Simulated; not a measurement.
# C₂H₃BCl₂: inputs that go wrong

3 inputs were typed for C₂H₃BCl₂. Each is run as it stands; the log then has to tell whether the result can be used.

Method: the settings change from run to run; program: unnamed code, Gaussian basis.

## Step 1: The relaxed structure

An earlier PBE0-D4 in a triple-zeta def2 set relaxation fixed the geometry.

8 atoms, charge 0, spin multiplicity 1.

Atoms are counted from 1 here; the program's logs count them from 0.

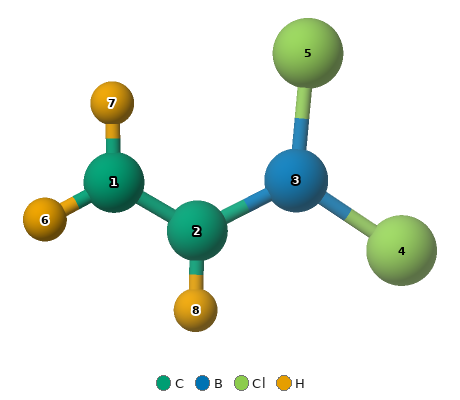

The geometry (carbon teal, boron blue, chlorine green, hydrogen amber); atoms are numbered from 1 in the order of the file.

## Step 2: Try 1

The input, in.yaml:

```yaml
crystal:
  periodic: [false, false, false]
  atoms:
    - {symbol: C, position_ang: [0.484112, 0.923313, 0.802010]}
    - {symbol: C, position_ang: [-0.057768, -0.256781, 0.495643]}
    - {symbol: B, position_ang: [-0.365570, -0.696181, -0.944710]}
    - {symbol: Cl, position_ang: [-1.076716, -2.266818, -1.244401]}
    - {symbol: Cl, position_ang: [-0.026952, 0.330345, -2.322864]}
    - {symbol: H, position_ang: [0.693062, 1.212770, 1.827054]}
    - {symbol: H, position_ang: [0.737714, 1.642960, 0.029878]}
    - {symbol: H, position_ang: [-0.295680, -0.946809, 1.301689]}
basis:
  gaussian: {orbitals: def2-mTZVPP}
total_charge: 1
magnetization: {spin_polarized: true, initial_magnetization: 1}
hamiltonian: {xc: {name: PBE0-DH}, pseudopotentials: {relativity: scalar}}
multiplicity: 3
output: {forces: true}
```

Run with:

```
$ dft run in.yaml --threads 4 --pin off --events-out ev --progress --plain --max-ram 10444MiB
```

The log of the run:

```text
Error: YAML parse error: error: line 17 column 1: unknown field `multiplicity`, expected one of crystal, accuracy, basis, kpoints, hamiltonian, magnetization, projection, total_charge, correlation, batch, efield, external_charges, scf, relax, neb, saddle, md, ramp, phonons, dielectric, real_time, elastic, magnetic_configurations, gw, evaluate, workflow, output, checkpoint, execution
  --> <input>:17:1
   |
15 | magnetization: {spin_polarized: true, initial_magnetization: 1}
16 | hamiltonian: {xc: {name: PBE0-DH}, pseudopotentials: {relativity:…
17 | multiplicity: 3
   | ^ unknown field `multiplicity`, expected one of crystal, accuracy, basis, kpoints, hamiltonian, magnetization, projection, total_charge, correlation, batch, efield, external_charges, scf, relax, neb, saddle, md, ramp, phonons, dielectric, real_time, elastic, magnetic_configurations, gw, evaluate, workflow, output, checkpoint, execution
18 | output: {forces: true}
   |
```

Run time: 0.05 s. Hardware: 4 threads of Arm Neoverse V1, shared host.

What is wrong: Refused before any calculation. The input holds a key that doesn't belong there. It also asks for charge 1 and multiplicity 2, another species or state than the molecule above. Cure: remove the key, or spell it as the input reference has it, and set charge and spin to those of the species named.

## Step 3: Try 2

The input, in.yaml:

```yaml
crystal:
  periodic: [false, false, false]
  atoms:
    - {symbol: C, position_ang: [1.092343, 2.131367, 2.189894]}
    - {symbol: C, position_ang: [0.061967, -0.895892, 0.499450]}
    - {symbol: B, position_ang: [-0.815403, -1.265668, -1.600361]}
    - {symbol: Cl, position_ang: [-2.627115, -4.501108, -2.474328]}
    - {symbol: Cl, position_ang: [0.404864, 0.638920, -5.101960]}
    - {symbol: H, position_ang: [1.722430, 2.532706, 3.953424]}
    - {symbol: H, position_ang: [1.530747, 3.863092, 0.366565]}
    - {symbol: H, position_ang: [-0.134745, -2.545369, 3.195466]}
basis:
  gaussian: {orbitals: STO-3G, nuclear_model: gaussian}
total_charge: 1
magnetization: {spin_polarized: true, initial_magnetization: 1}
hamiltonian: {xc: {name: revPBE}, dispersion: d4}
scf: {lower_state_search: off}
```

Launched as before.

The log of the run (excerpt; [...] marks lines left out):

```text
Functional definition: revPBE
  name "revPBE"
  cite "Zhang & Yang, Phys. Rev. Lett. 80, 890 (1998) doi:10.1103/PhysRevLett.80.890"
  cite "Perdew, Burke & Ernzerhof, Phys. Rev. Lett. 77, 3865 (1996) doi:10.1103/PhysRevLett.77.3865"
[...]
402 factors; integrals over basis functions are off by at most 5.0e-5 eV
[...]
mean field -27494.58685643 eV, -1010.4074304735 hartree, gradient 2.1e-6 eV, S^2 3.825871; 0 other end points of the search recorded, 0 dependent functions left out
reference -27494.58690778 eV, -1010.4074323606 hartree; 27, 26 occupied and 9, 10 virtual orbitals, 402 factors
Total energy: -27494.77946999 eV, -1010.4145088914 hartree
Checks for a lower state left out: stability, starts, cluster_reference, orbital_swaps, neighbouring_geometries, increment
```

Wall time 1.2 s (4 threads of Arm Neoverse V1, shared host).

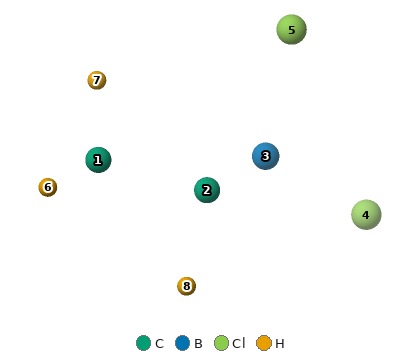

The geometry of this input.

Diagnosis: It ended without an error, which proves nothing about the input. The geometry is stretched to more than twice its size. The shortest distance is 1.92 Å (C1–H6), against 1.09 Å in the relaxed molecule. It also asks for charge 1 and multiplicity 2, another species or state than the molecule above. Its coordinates are also moved off the relaxed structure. Its energy is no property of the relaxed molecule. Fix: use the relaxed coordinates, and set charge and spin to those of the species named.

## Step 4: Try 3

The input, in.yaml:

```yaml
crystal:
  periodic: [false, false, false]
  atoms:
    - {symbol: C, position_ang: [0.484112, 0.923313, 0.802010]}
    - {symbol: C, position_ang: [-0.057768, -0.256781, 0.495643]}
    - {symbol: B, position_ang: [-0.365570, -0.696181, -0.944710]}
    - {symbol: Cl, position_ang: [-1.076716, -2.266818, -1.244401]}
    - {symbol: Cl, position_ang: [-0.026952, 0.330345, -2.322864]}
    - {symbol: H, position_ang: [0.693062, 1.212770, 1.827054]}
    - {symbol: H, position_ang: [0.737714, 1.642960, 0.029878]}
    - {symbol: H, position_ang: [-0.295680, -0.946809, 1.301689]}
basis:
  gaussian: {orbitals: def2-TZVP}
hamiltonian: {xc: {name: CCSD(T)}}
```

Launched as before.

The log of the run:

```text
Error: YAML parse error: error: line 14 column 19: hamiltonian.xc: no functional is named "CCSD(T)"; the names, which are not case-sensitive, are SVWN5, SPW92, PBE, PBE0, PBEsol, revPBE, revPBE0, RPBE, rPW86-PBE, HSE06, wPBEh, LC-wPBE, HISS, HF, BLYP, B3LYP, B3LYP5, BHLYP, CAM-B3LYP, r2SCAN, r2SCANh, r2SCAN0, r2SCAN50, B97, wB97, wB97X, wB97X-V, B97M-V, wB97M-V, B2PLYP, B2GP-PLYP, PBE0-DH, PBE-QIDH
  --> <input>:14:19
   |
12 | basis:
13 |   gaussian: {orbitals: def2-TZVP}
14 | hamiltonian: {xc: {name: CCSD(T)}}
   |                   ^ hamiltonian.xc: no functional is named "CCSD(T)"; the names, which are not case-sensitive, are SVWN5, SPW92, PBE, PBE0, PBEsol, revPBE, revPBE0, RPBE, rPW86-PBE, HSE06, wPBEh, LC-wPBE, HISS, HF, BLYP, B3LYP, B3LYP5, BHLYP, CAM-B3LYP, r2SCAN, r2SCANh, r2SCAN0, r2SCAN50, B97, wB97, wB97X, wB97X-V, B97M-V, wB97M-V, B2PLYP, B2GP-PLYP, PBE0-DH, PBE-QIDH
```

Wall time 0.05 s (4 threads of Arm Neoverse V1, shared host).

**Diagnosis.** Refused before any calculation. The method's name isn't one that the program takes here. Fix: set xc to hf, put the coupled-cluster method under correlation, and drop any dispersion key.

## Step 5: How the tries ended

```csv
try,level,ended,cause,time
1,PBE0-DH/def2-mTZVPP,refused,the input holds a key that doesn't belong there,0.05 s
2,revPBE/STO-3G,converged,the geometry is stretched to more than twice its size,1.2 s
3,CCSD(T)/def2-TZVP,refused,the method's name isn't one that the program takes here,0.05 s
```

In words: 2 refused, 1 converged. A refusal costs next to no computing time. The dangerous case is the input that converges on a wrong geometry, charge, spin, basis or grid: often only a look at the input shows it.
